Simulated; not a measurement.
## HfB2 (P6/mmm): free strain along c against strain, fitted and tested on a withheld row

System: HfB2 (P6/mmm), 2 B and 1 Hf in the cell. From the study “HfB2 (P6/mmm): modes against biaxial strain in the (0001) plane, that of a and b”.

Method: DFT PBEsol, scalar-relativistic, plane waves, PAW; PAW set soft_1. Settings shared by all rows: cutoff 420 eV, 15×15×12 k-mesh. Spin-orbit coupling is left out, which can matter for the heavy elements here. The PAW files were made for PBE; the program adapts parts of them to the functional of the run, but their partial waves stay those of PBE, an approximation that was not tested in this session. Only the zone centre was solved, so an instability at another wavevector cannot show here.

Stress is positive in compression; energies are extrapolated to zero smearing, and E0 is that at rest; the edges not held and the atoms are relaxed in each cell; all runs use 15×15×12 k points and Methfessel-Paxton smearing of 0.2 eV.

Computed values, one withheld:

```tsv
strain (%)	free strain along c (%)
-4	?
-3	1.685
-2	1.121
-1	0.557
0	0.000
1	-0.553
2	-1.110
3	-1.654
4	-2.187
```

Q: Fit the rows given and predict the free strain along c at strain = -4 %.

**Law.** A free edge answers a strain in proportion at first, so a cubic holds the ratio and its change. In symbols, y = c0 + c1 x + c2 x² + c3 x³, both in %, with free strain along c in %.

**Fit.** Least squares on 8 rows gives c0 = -7.3810e-4, c1 = -0.55833, c2 = 0.001869 and c3 = 2.5000e-4.

```tsv
strain (%)	computed	fit	computed − fit
-3	1.685	1.6843	0.0007
-2	1.121	1.1214	-0.0004
-1	0.557	0.5592	-0.0022
0	0.000	-0.0007	0.0007
1	-0.553	-0.5569	0.0039
2	-1.110	-1.1079	-0.0021
3	-1.654	-1.6522	-0.0018
4	-2.187	-2.1882	0.0012
```

At zero strain the ratio is −c1 = 0.558, the biaxial relaxation ratio of this plane.

**Prediction.** At strain = -4 % the law predicts 2.2465 %. The computed value is 2.257 %, 0.0105 above the prediction (0.5 % of it). The row lies beyond the fitted rows, so this is an extrapolation. The miss is 5.4 times the rms residual of the fit, 0.0020.

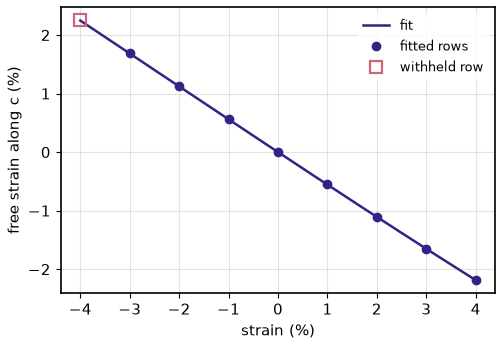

The rows, the fitted law and the withheld row.

Wall times in the study that this comes from, which may hold more runs than are used here (PBEsol, HfB2, 3 atoms, k-mesh 15×15×12, cutoff 420 eV), all on 4 threads of Arm Neoverse V1, shared host:

| run | runs | wall time |
| --- | --- | --- |
| cell relaxation | 10 | 7.9 to 15 s each |
| DFPT phonons | 9 | 38 to 41 s each |

[Logs are printed without paths, hosts, clocks, repeated set-up lines and the standing remarks that a program may print on its own settings, such as how far it seeks lower states.]

[Hosts, paths, dates, database ids (printed as entryN), source tags and the programs' standing remarks are cut or masked in the printed files.]
